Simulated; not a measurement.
# Band structure of BaC₂

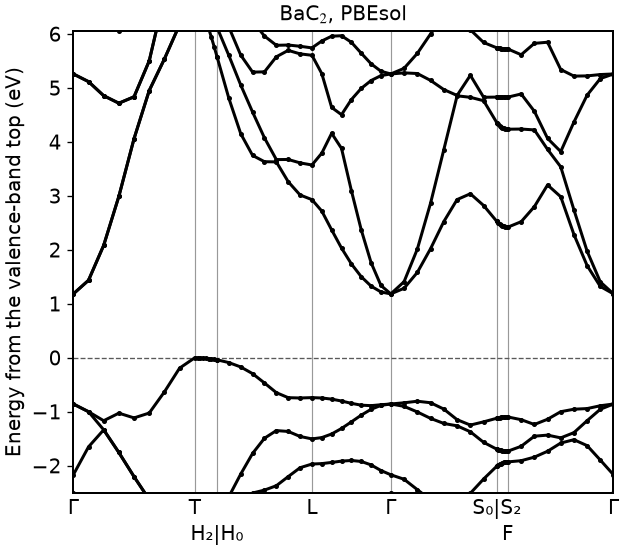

BaC₂, trigonal, space group R3̄m (No. 166); a = 5.084 Å and c = 7.361 Å. These bands were calculated with the PBEsol functional (a plane-wave cutoff of 420 eV and 9 × 9 × 9 k-points). Dots are the computed points. Zero is the top of the valence band.

On the lines shown, the highest filled state is at T, the lowest empty one at Γ. The gap between them is 1.18 eV and indirect; the smallest vertical gap is 2.04 eV, at Γ. Gaps from PBEsol tend to fall short of measured ones, often by a third or more. The run leaves out spin–orbit coupling, which splits some of these bands by up to a few tenths of an eV. The structure is taken as given: this run doesn't tell whether it is the form that the compound takes at room conditions.

Measured cost: 4.2 s on 4 threads of Arm Neoverse V1, shared host (SCF, dense-mesh levels and bands, from a saved state, PBEsol, BaC2, 3 atoms, k-mesh 9×9×9, cutoff 420 eV, dense mesh 12×12×12). The earlier runs whose files it reads are not counted.
